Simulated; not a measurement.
# Birefringence of PNH₆O₄

PNH₆O₄ (space group I4̄2d, No. 122), with a = 7.277 Å and c = 7.957 Å. The response was computed with PBEsol, for independent particles, on a mesh of 4 × 4 × 4 k-points with the bands interpolated in between.

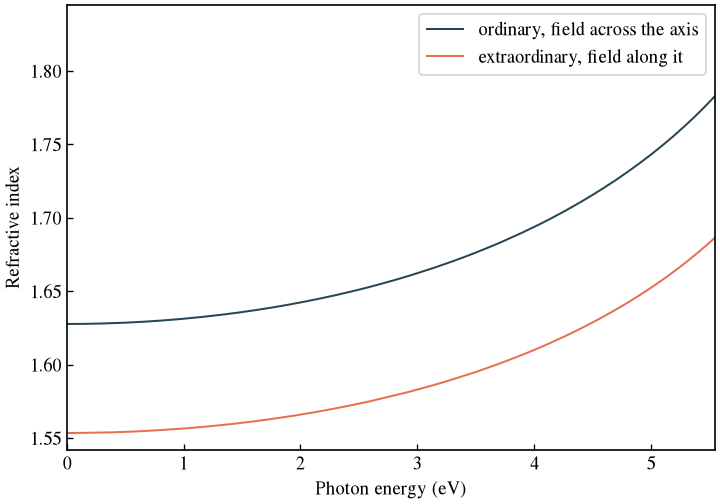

| photon energy (eV) | ordinary | extraordinary | difference |
| --- | --- | --- | --- |
| 0 | 1.628 | 1.553 | −0.075 |
| 1 | 1.631 | 1.556 | −0.075 |
| 2 | 1.642 | 1.566 | −0.076 |
| 3 | 1.662 | 1.583 | −0.079 |
| 4 | 1.694 | 1.610 | −0.084 |

In this calculation the crystal is optically negative below the gap: light polarised along the optic axis sees the lower index, and the difference far below the gap is −0.075. At 5.5 eV, just below the smallest vertical gap of 5.71 eV, it is −0.096. The run leaves out local fields, which act differently on the two directions, so the difference may come out otherwise with them.

Excitons, which would raise the index near the gap, are left out. Since PBEsol tends to underestimate gaps, a measured index is probably lower. Whether PNH₆O₄ takes this structure at room conditions isn't tested here.

Run time: 37 s on 8 threads of Arm Neoverse V1, shared host (SCF, optical response and bands, PBEsol, PH6NO4, 24 atoms, k-mesh 4×4×4, cutoff 420 eV, dense mesh 4×4×4).
